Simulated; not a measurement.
# I_O in Ga2O3 (R-3c), charge +1

Aim: the structure, spin and electronic states of I_O in Ga2O3 (R-3c) with charge +1. The model is a cell of 80 host atoms with 1 O taken out and 1 I put in.

Calculated with an electronic-structure code; plane-wave PAW DFT, PBEsol; relaxation and single points of a defect supercell at fixed charge in a uniform background.

**1. The starting structure**

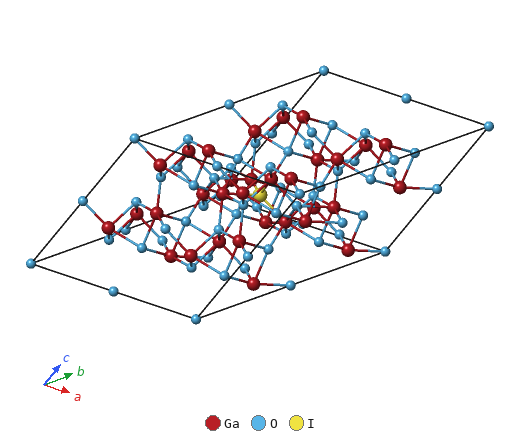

The cell as given, from a free direction (gallium red, oxygen blue, iodine yellow). Bonds to atoms that aren't drawn are left out. Some periodic images of atoms are drawn too.

The cell holds 80 atoms: 32 Ga, 47 O and 1 I. Its edges and angles: a = 10.665 Å, b = 10.665 Å, c = 10.665 Å, α = 55.9°, β = 55.9°, γ = 55.9°. It derives from Ga2O3 (space group R-3c). Nearest the centre at fractional (0.625, 0.276, 0.474): I48 at 0.00 Å, Ga1 at 1.93 Å, Ga42 at 1.93 Å, Ga53 at 2.08 Å, Ga54 at 2.08 Å, O80 at 2.62 Å, O19 at 2.62 Å, O15 at 2.72 Å. The cell carries charge +1.

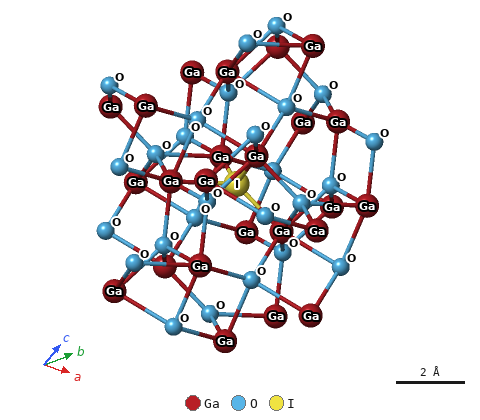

The atoms within 5 Å of the centre.

Coordinates:

```xyz
80
Lattice="5.0010 2.8873 8.9658 -5.0010 2.8873 8.9658 0.0000 -5.7747 8.9658" Properties=species:S:1:pos:R:3 pbc="T T T"
Ga    0.0000    0.0000   11.5084
Ga    0.0000    0.0000    8.6647
Ga    0.0000    0.0000    1.9403
Ga    0.0000    0.0000    4.7840
O     0.7571    1.5760    5.6036
O     0.9863   -1.4437    5.6036
O    -1.7434   -0.1323    5.6036
O    -0.7571   -1.5760    7.8451
O     1.7434    0.1323    7.8451
O    -0.9863    1.4437    7.8451
Ga    0.0000   -2.8873   15.9913
Ga    0.0000   -2.8873   13.1476
Ga    0.0000   -2.8873    6.4232
Ga    0.0000   -2.8873    9.2670
O     0.7571   -1.3114   10.0866
O     0.9863   -4.3310   10.0866
O    -1.7434   -3.0197   10.0866
O    -0.7571   -4.4633   12.3280
O     1.7434   -2.7550   12.3280
O    -0.9863   -1.4437   12.3280
Ga   -2.5005    1.4437   15.9913
Ga   -2.5005    1.4437   13.1476
Ga   -2.5005    1.4437    6.4232
Ga   -2.5005    1.4437    9.2670
O    -1.7434    3.0197   10.0866
O    -1.5142    0.0000   10.0866
O    -4.2439    1.3114   10.0866
O    -3.2576   -0.1323   12.3280
O    -0.7571    1.5760   12.3280
O    -3.4868    2.8873   12.3280
Ga   -2.5005   -1.4437   20.4742
Ga   -2.5005   -1.4437   17.6305
Ga   -2.5005   -1.4437   10.9061
Ga   -2.5005   -1.4437   13.7499
O    -1.7434    0.1323   14.5695
O    -1.5142   -2.8873   14.5695
O    -4.2439   -1.5760   14.5695
O    -3.2576   -3.0197   16.8109
O    -0.7571   -1.3114   16.8109
O    -3.4868    0.0000   16.8109
Ga    2.5005    1.4437   15.9913
Ga    2.5005    1.4437   13.1476
Ga    2.5005    1.4437    6.4232
Ga    2.5005    1.4437    9.2670
O     3.2576    3.0197   10.0866
O     3.4868    0.0000   10.0866
O     0.7571    1.3114   10.0866
I     1.7434   -0.1323   12.3280
O     4.2439    1.5760   12.3280
O     1.5142    2.8873   12.3280
Ga    2.5005   -1.4437   20.4742
Ga    2.5005   -1.4437   17.6305
Ga    2.5005   -1.4437   10.9061
Ga    2.5005   -1.4437   13.7499
O     3.2576    0.1323   14.5695
O     3.4868   -2.8873   14.5695
O     0.7571   -1.5760   14.5695
O     1.7434   -3.0197   16.8109
O     4.2439   -1.3114   16.8109
O     1.5142    0.0000   16.8109
Ga    0.0000    2.8873   20.4742
Ga    0.0000    2.8873   17.6305
Ga    0.0000    2.8873   10.9061
Ga    0.0000    2.8873   13.7499
O     0.7571    4.4633   14.5695
O     0.9863    1.4437   14.5695
O    -1.7434    2.7550   14.5695
O    -0.7571    1.3114   16.8109
O     1.7434    3.0197   16.8109
O    -0.9863    4.3310   16.8109
Ga    0.0000    0.0000   24.9572
Ga    0.0000    0.0000   22.1134
Ga    0.0000    0.0000   15.3891
Ga    0.0000    0.0000   18.2328
O     0.7571    1.5760   19.0524
O     0.9863   -1.4437   19.0524
O    -1.7434   -0.1323   19.0524
O    -0.7571   -1.5760   21.2938
O     1.7434    0.1323   21.2938
O    -0.9863    1.4437   21.2938
```

Screening for the image-charge correction: ε∞ = (4.48, 4.48, 4.34), ε0 = (13.08, 13.08, 18.82), from a response run on this crystal (DFPT, PBEsol) at that run's own cell.

The cell's shortest repeat is 10.0 Å.

**2. Geometry, PBEsol**

Random displacements of about 0.05 Å break the site symmetry at the start, so that the relaxation can reach a distorted minimum if there is one. Forces are taken at one point at (¼, ¼, ¼). The cell holds 1 electron fewer than the neutral one, with a uniform background that keeps it neutral on the whole.

Input file qp1.relax/input.yaml:

```yaml
crystal:
  lattice:
    - [2.50051634, 1.4436738, 4.48291352]
    - [-2.50051634, 1.4436738, 4.48291352]
    - [0.0, -2.88734754, 4.48291354]
  atoms:
    - { symbol: Ga, position: [0.85572467, 0.85572467, 0.85572467] }
    - { symbol: Ga, position: [0.64427533, 0.64427533, 0.64427533] }
    - { symbol: Ga, position: [0.14427533, 0.14427533, 0.14427533] }
    - { symbol: Ga, position: [0.35572467, 0.35572467, 0.35572467] }
    - { symbol: O, position: [0.75, 0.4472156, 0.0527844] }
    - { symbol: O, position: [0.4472156, 0.0527844, 0.75] }
    - { symbol: O, position: [0.0527844, 0.75, 0.4472156] }
    - { symbol: O, position: [0.25, 0.5527844, 0.9472156] }
    - { symbol: O, position: [0.9472156, 0.25, 0.5527844] }
    - { symbol: O, position: [0.5527844, 0.9472156, 0.25] }
  supercell: [2, 2, 2]
  defects: [{ substitution: { at: 47, symbol: I } }]
total_charge: 1
basis:
  ecutwfc: 420
  xc_grid: 2
hamiltonian:
  xc: pbesol
  pseudopotentials: { kind: paw, paw: { folder: soft_1 }, xc_functional: pbe }
kpoints:
  mp_grid: { grid: [1, 1, 1], shift: [0.25, 0.25, 0.25] }
scf:
  occupations: { method: fixed }
  max_iter: 100
output:
  forces: true
  charged_corrections:
    epsilon: [4.48, 4.48, 4.34]
    static_epsilon: [13.08, 13.08, 18.82]
relax:
  f_tol: 0.02
  max_steps: 80
  random_displacement: { amplitude: 0.05, seed: 9713 }
checkpoint:
  write: "../qp1.relax.run"
  compress: false
  write_wavefunctions: true
  write_every: 100000
```

Started as:

```
$ dft run input.yaml --threads 4 --pin off --max-ram 7536MiB --backend cpu --events-out ev --progress --plain --runs-dir out
```

Numbers of over 12 decimals in the logs are rounded to 6 here.

The program printed:

```text
[... repeated set-up lines and file paths are left out, and long positions are rounded to six places ...]
Engine: dft, x86_64-unknown-linux-gnu
Pseudopotentials: kind: paw
Pseudopotential: Ga, paw, valence charge 13, recommended cutoff 420 eV (normal), soft_1/Ga.paw
Pseudopotential: O, paw, valence charge 6, recommended cutoff 420 eV (normal), soft_1/O.paw
Pseudopotential: I, paw, valence charge 17, recommended cutoff 420 eV (normal), soft_1/I.paw
Functional definition: PBEsol
  exchange = pbesol_x
  correlation = pbesol_c
Crystal: 80 atoms, lattice volume = 776.784 Å³
Basis set: ecut = 420 eV, 15215 PW (Γ), exchange–correlation on 144×144×144 points (8 copies of the dense FFT grid, shifted against one another)
Bands: 437, of which v1, the nominal top of the filled ones, is band 357 counted from 1 (356 counted from 0)
Symmetry: 1 space group operations
k-points: 1
Non-local potential: Ga, projectors of the file, l = 0: 2, l = 1: 2, l = 2: 3, l = 3: 1
Non-local potential: O, projectors of the file, l = 0: 2, l = 1: 2, l = 2: 1
Non-local potential: I, projectors of the file, l = 0: 2, l = 1: 2, l = 2: 2, l = 3: 1
PAW form: soft (Blöchl's): semilocal exchange-correlation on the pseudo side does not see the compensation charge
PAW frozen core: Ga, regenerated for the run's functional, and the local potential with it (the file was generated under x = pbe(κ = 0.804, μ = 0.219515), c = pbe(β = 0.066725))
PAW frozen core: O, regenerated for the run's functional, and the local potential with it (the file was generated under x = pbe(κ = 0.804, μ = 0.219515), c = pbe(β = 0.066725))
PAW frozen core: I, regenerated for the run's functional, and the local potential with it (the file was generated under x = pbe(κ = 0.804, μ = 0.219515), c = pbe(β = 0.066725))
PAW one-centre angular grid: Ga, 590 points (default); XC on 64 Gauss nodes
PAW one-centre angular grid: O, 110 points (default); XC on 64 Gauss nodes
PAW one-centre angular grid: I, 590 points (default); XC on 64 Gauss nodes
Initial density: superposition of atomic densities (chi_scale 0.1, normalization cell, long waves kept (reshape's long-wave potential 0.26 eV rms))
Initial wavefunctions: pseudopotential atomic-orbital guess
Functional: x = pbesol(κ = 0.804, μ = 0.123457), c = pbesol(β = 0.046)
SCF iter   1: F=—  HF=-153615.272805 eV  |F-HF|=—  |Δ(HF+E_count)|=         —  Δρ=1.24e-1  dr2=5.07e1  ethr=3.10e-3  ⟨swp⟩=6.0  Hψ=1502  notcnv=0  defer=77
preconditioner: auto → Resta (q_TF=auto, 2.690 Å⁻¹)  ε∞=4.4  [insulator: Δε(μ)=3.415 eV  Ē_g=19.034 eV  n_scr=276 (ndim 8)  ℏωp=35.4 eV  f_vac=0.000  ε∞_Penn≈4.4]
SCF iter   2: F=—  HF=-153601.943960 eV  |F-HF|=—  |Δ(HF+E_count)|=    1.33e1  Δρ=5.61e-2  dr2=1.11e1  ethr=3.10e-3  ⟨swp⟩=2.0  Hψ=784  notcnv=0  defer=76
SCF iter   3: F=—  HF=-153597.406236 eV  |F-HF|=—  |Δ(HF+E_count)|=    4.54e0  Δρ=1.56e-2  dr2=1.31e0  ethr=1.55e-3  ⟨swp⟩=2.0  Hψ=669  notcnv=0  defer=77
SCF iter   4: F=—  HF=-153596.683666 eV  |F-HF|=—  |Δ(HF+E_count)|=   7.23e-1  Δρ=4.59e-3  dr2=1.38e-1  ethr=1.83e-4  ⟨swp⟩=3.0  Hψ=717  notcnv=0  defer=78
SCF iter   5: F=—  HF=-153596.778654 eV  |F-HF|=—  |Δ(HF+E_count)|=   9.50e-2  Δρ=2.70e-3  dr2=3.98e-2  ethr=1.93e-5  ⟨swp⟩=2.0  Hψ=715  notcnv=0  defer=78
SCF iter   6: F=—  HF=-153596.787802 eV  |F-HF|=—  |Δ(HF+E_count)|=   9.15e-3  Δρ=4.83e-4  dr2=1.58e-3  ethr=5.57e-6  ⟨swp⟩=3.0  Hψ=671  notcnv=0  defer=78
SCF iter   7: F=—  HF=-153596.788303 eV  |F-HF|=—  |Δ(HF+E_count)|=   5.00e-4  Δρ=3.72e-4  dr2=8.18e-4  ethr=2.21e-7  ⟨swp⟩=2.0  Hψ=835  notcnv=0  defer=78
SCF iter   8: F=—  HF=-153596.788097 eV  |F-HF|=—  |Δ(HF+E_count)|=   2.05e-4  Δρ=7.96e-5  dr2=4.32e-5  ethr=1.15e-7  ⟨swp⟩=2.0  Hψ=713  notcnv=0  defer=77
SCF iter   9: F=-153596.788114 eV  HF=-153596.788115 eV  |F-HF|=7.94e-7  |Δ(HF+E_count)|=   1.77e-5  Δρ=2.68e-5  dr2=5.07e-6  ethr=1.40e-9  ⟨swp⟩=4.0  Hψ=1512  notcnv=0
SCF 1 converged in 9 iterations: F = -153596.788114 eV  dr2 = 5.07e-6
  greatest PAW one-centre occupation: 1.000 electrons in one spin orbital (limit 2), on the I atom at site 47 (counted from 0), in its partial waves of l = 2
relax step   1: F+E_penalty+E_count = -153596.78811431 eV  Δ(F+E_penalty+E_count) = +0.000e0 eV  max|allowed force component| = 2.043e1 eV/Å  Δτ_max = 0.0000 Å  (9 SCF iters, dr2 threshold 1.00e-5 eV, accepted)
[... the SCF cycles and remarks between the steps are left out from here to the last step ...]
relax step   2: F+E_penalty+E_count = -153605.28847995 eV  Δ(F+E_penalty+E_count) = -8.500e0 eV  max|allowed force component| = 8.247e0 eV/Å  Δτ_max = 0.1949 Å  (7 SCF iters, dr2 threshold 1.00e-4 eV, accepted)
relax step   3: F+E_penalty+E_count = -153609.58071878 eV  Δ(F+E_penalty+E_count) = -4.292e0 eV  max|allowed force component| = 2.583e0 eV/Å  Δτ_max = 0.1999 Å  (7 SCF iters, dr2 threshold 1.00e-4 eV, accepted)
relax step   4: F+E_penalty+E_count = -153610.66519112 eV  Δ(F+E_penalty+E_count) = -1.084e0 eV  max|allowed force component| = 2.007e-1 eV/Å  Δτ_max = 0.2000 Å  (6 SCF iters, dr2 threshold 1.00e-4 eV, accepted)
relax step   5: F+E_penalty+E_count = -153610.69897813 eV  Δ(F+E_penalty+E_count) = -3.379e-2 eV  max|allowed force component| = 7.053e-2 eV/Å  Δτ_max = 0.0470 Å  (7 SCF iters, dr2 threshold 2.52e-6 eV, accepted)
SCF iter   1: F=—  HF=-153610.704337 eV  |F-HF|=—  |Δ(HF+E_count)|=         —  Δρ=1.48e-3  dr2=6.19e-3  ethr=8.73e-6  ⟨swp⟩=5.0  Hψ=982  notcnv=0  defer=78
SCF iter   2: F=—  HF=-153610.702561 eV  |F-HF|=—  |Δ(HF+E_count)|=   1.78e-3  Δρ=7.18e-4  dr2=1.42e-3  ethr=8.67e-7  ⟨swp⟩=2.0  Hψ=496  notcnv=0  defer=78
SCF iter   3: F=—  HF=-153610.702311 eV  |F-HF|=—  |Δ(HF+E_count)|=   2.50e-4  Δρ=1.16e-4  dr2=8.21e-5  ethr=1.99e-7  ⟨swp⟩=3.0  Hψ=669  notcnv=0  defer=78
SCF iter   4: F=—  HF=-153610.701502 eV  |F-HF|=—  |Δ(HF+E_count)|=   8.09e-4  Δρ=4.51e-5  dr2=1.33e-5  ethr=1.15e-8  ⟨swp⟩=2.0  Hψ=712  notcnv=0  defer=78
SCF iter   5: F=—  HF=-153610.701506 eV  |F-HF|=—  |Δ(HF+E_count)|=   4.03e-6  Δρ=1.84e-5  dr2=2.24e-6  ethr=1.87e-9  ⟨swp⟩=2.0  Hψ=670  notcnv=0  defer=78
SCF iter   6: F=—  HF=-153610.701506 eV  |F-HF|=—  |Δ(HF+E_count)|=   1.29e-7  Δρ=5.59e-6  dr2=2.45e-7  ethr=3.14e-10  ⟨swp⟩=2.0  Hψ=707  notcnv=0  defer=78
SCF iter   7: F=-153610.701506 eV  HF=-153610.701506 eV  |F-HF|=7.86e-9  |Δ(HF+E_count)|=   3.11e-8  Δρ=1.79e-6  dr2=2.86e-8  ethr=1.40e-11  ⟨swp⟩=4.0  Hψ=1448  notcnv=0
SCF 6 converged in 7 iterations: F = -153610.701506 eV  dr2 = 2.86e-8
relax step   6: F+E_penalty+E_count = -153610.70150626 eV  Δ(F+E_penalty+E_count) = -2.528e-3 eV  max|allowed force component| = 1.078e-2 eV/Å  Δτ_max = 0.0112 Å  (7 SCF iters, accepted)
NSCF: frozen V_eff on 1 k-points
the band table was solved once a step of the walk had ended and its energy, with any forces and stress, was formed, with the checks that follow a solve (1664 applications of the Hamiltonian). They found nothing against the state; [...]
SCF converged after 7 iterations
Free energy (F): -153610.701506 eV
Harris-Foulkes:  -153610.701506 eV  (|F-HF|=7.86e-9)
Internal energy: -153610.701506 eV  (E = F + TS)
E sigma→0 (E₀):  -153610.701506 eV
Fermi energy:    10.125571 eV
--- Per-component energies (eV) ---
  E_band       = -87.367346
  E_kinetic    = 11717.895645
  E_local      = -51870.544924  (includes V_loc(G=0)·N_el)
  E_nonlocal   = -143.048325
  E_hartree    = 31153.285603
  E_xc         = -5408.826078
  E_vxc        = -6140.934603  (∫ρ·V_xc dr)
  E_paw        = -74876.695929  (= ΣΔE_a)
  E_vpaw       = -15957.340790  (= ΣTr[D̂ρ^β])
  E_aug_tail   = 0.027965  (compensation charges beyond the density's cutoff)
  E_ewald      = -64212.481462
  E_core_change = 29.685999  (= ΣΔE_core)
  E_smearing   = -0.000000  (= −TS)
  E_closure    = -0.000000  (closes the sum)
  E_deformation_potential = 19.002620  (in the stress; not in F)
  Σ components = -153610.701506   (vs F -153610.701506, Δ=0.00e0)
--- Forces (eV/Å), atoms counted from 1 ---
  atom   1  Ga     0.00806625    -0.00506523     0.00585315
  atom   2  Ga     0.00318846    -0.00078527     0.00067279
  [... 12 atoms left out ...]
  atom  15  O     -0.00344080    -0.00102208     0.00018212
  [... 3 atoms left out ...]
  atom  19  O     -0.00018182    -0.00233499     0.00188191
  [... 22 atoms left out ...]
  atom  42  Ga    -0.00081145    -0.01077846    -0.00305113
  [... 5 atoms left out ...]
  atom  48  I     -0.00083704    -0.00258270    -0.00052812
  [... 4 atoms left out ...]
  atom  53  Ga    -0.00203348     0.00060321    -0.00237299
  atom  54  Ga     0.00043178     0.00133251     0.00310311
  atom  55  O      0.00286170     0.00359121    -0.00100281
  [... 1 atom left out ...]
  atom  57  O     -0.00318061    -0.00019379     0.00020139
  [... 22 atoms left out ...]
  atom  80  O      0.00242401    -0.00156043    -0.00117612
  max |Σ_I F_I| component: 3.04e-5 eV/Å
--- Charged-cell corrections in eV (Makov–Payne, q = +1.000 e, ε = [13.080, 13.080, 18.820]) ---
  F (periodic)     = -153610.701506  (uncorrected; the corrections below are reported, never added to it)
  E_corr1          = +0.153049  (monopole, q²α_M/2ε̄L, of the cell on which ε is isotropic)
  F Makov-Payne    = -153610.548457  (F + E_corr1; no measured alignment; for a localised charge, not one spread in a band: unchecked)
  no potential alignment in this run, which stands beside a crystal: run the host's input off dft write-host-input, and read the two finished runs by dft place-levels (neither reads a slab, a wire or a sheet, whose cell leaves a vacuum)
--- Band table (eV) ---
  k-point 0: bands = ["-34.3184", "-34.3151", "-34.2459", "-34.2080", [... 429 left out ...] "21.1040", "21.1425", "21.2059", "21.2750"]
--- Relaxed structure (6 steps of the walk, 6 accepted, 0 SCFs on fresh bases) ---
  F+E_penalty+E_count = -153610.70150626 eV   max|allowed force component| = 1.078e-2 eV/Å
  atoms:
    - { symbol: Ga, position: [0.373546, 0.476686, 0.415009] }
    - { symbol: Ga, position: [0.319919, 0.316634, 0.321052] }
    [... 12 atoms left out ...]
    - { symbol: O, position: [0.364604, 0.221212, 0.527835] }
    [... 3 atoms left out ...]
    - { symbol: O, position: [0.470863, 0.119841, 0.780790] }
    [... 22 atoms left out ...]
    - { symbol: Ga, position: [0.876610, 0.335256, 0.273319] }
    [... 5 atoms left out ...]
    - { symbol: I, position: [0.625097, 0.295211, 0.455076] }
    [... 4 atoms left out ...]
    - { symbol: Ga, position: [0.553640, 0.053446, 0.582255] }
    - { symbol: Ga, position: [0.696448, 0.168030, 0.696872] }
    - { symbol: O, position: [0.885464, 0.222400, 0.529158] }
    [... 1 atom left out ...]
    - { symbol: O, position: [0.530732, 0.371217, 0.729012] }
    [... 22 atoms left out ...]
    - { symbol: O, position: [0.779179, 0.969465, 0.630455] }
```

Elapsed: 2.2 min, on 4 threads of Intel Xeon Platinum 8259CL at 2.50GHz (Skylake/Cascade Lake), shared host; peak memory 2.3 GiB; 8 min of CPU time.

Step by step:

```csv
step,energy less that of the first step (eV),largest force component (eV/Å)
1,0.0000,20.4268
2,-8.5004,8.2471
3,-12.7926,2.5826
4,-13.8771,0.2007
5,-13.9109,0.0705
6,-13.9134,0.0108
```

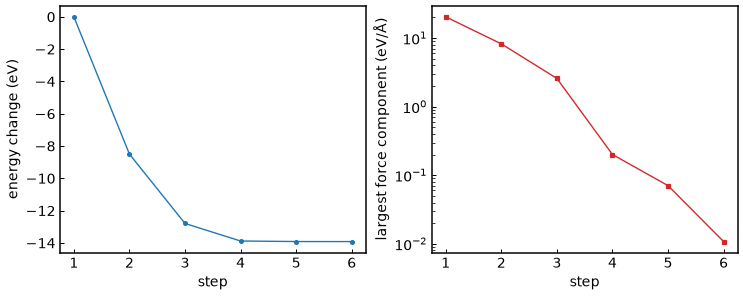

Energy and largest force along the relaxation.

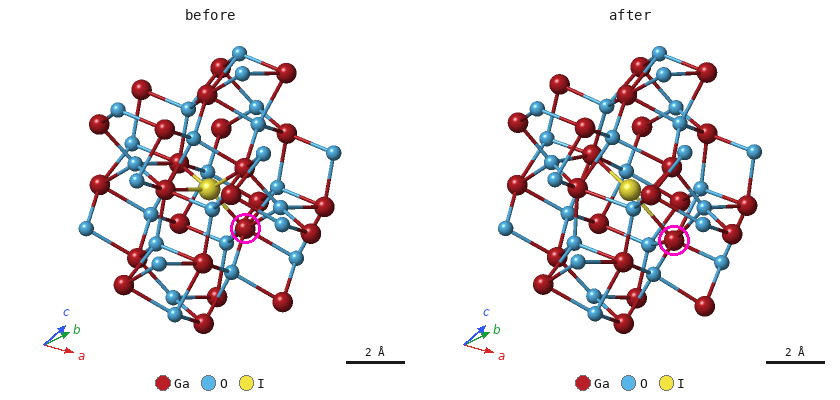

Before and after: the atoms that start within 5 Å of the centre. Ga42, which moves most, is ringed if it is among them.

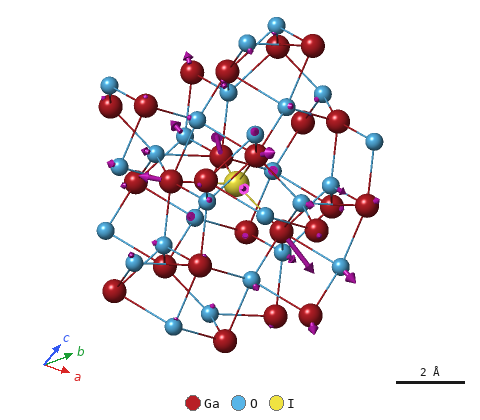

Displacements in the relaxation from the typed sites near the centre, exaggerated, the mean shift taken out; the longest in the cell stands for 0.55 Å.

The atoms that moved most (Å, from the sites as typed, ahead of the random displacement, the mean shift of all atoms taken out):

```csv
atom,dx,dy,dz,length
Ga42,0.205,0.482,0.166,0.549
Ga1,-0.518,0.064,-0.167,0.548
Ga54,0.140,-0.079,0.246,0.294
Ga53,-0.001,-0.161,-0.245,0.293
O26,-0.176,-0.093,-0.127,0.237
O7,0.169,0.106,0.127,0.237
I48,-0.096,0.167,0.001,0.192
Ga4,0.156,0.067,0.019,0.171
```

The largest force component ends at 0.0108 eV/Å, within the tolerance of 0.02 eV/Å. The energy fell by 13.91 eV, counted from the randomly displaced start.

Neighbours of I48 at the end:

```csv
atom,distance (Å)
Ga42,2.380
Ga1,2.380
Ga54,2.488
Ga53,2.489
O80,2.835
O19,2.835
O66,2.842
O47,2.843
O55,2.880
O15,2.881
```

[end of part 1 of 2]

[Logs are printed without paths, hosts, clocks, repeated set-up lines and the standing remarks that a program may print on its own settings, such as how far it seeks lower states.]

[Hosts, paths, dates, database ids (printed as entryN), source tags and the programs' standing remarks are cut or masked in the printed files.]

[A defect's name tells the site on which it was built; relaxed atoms can leave that site.]

[For some hosts the program warned that the k-mesh of the response run may be too coarse for force constants and the static dielectric constant; such warnings are not shown here.]
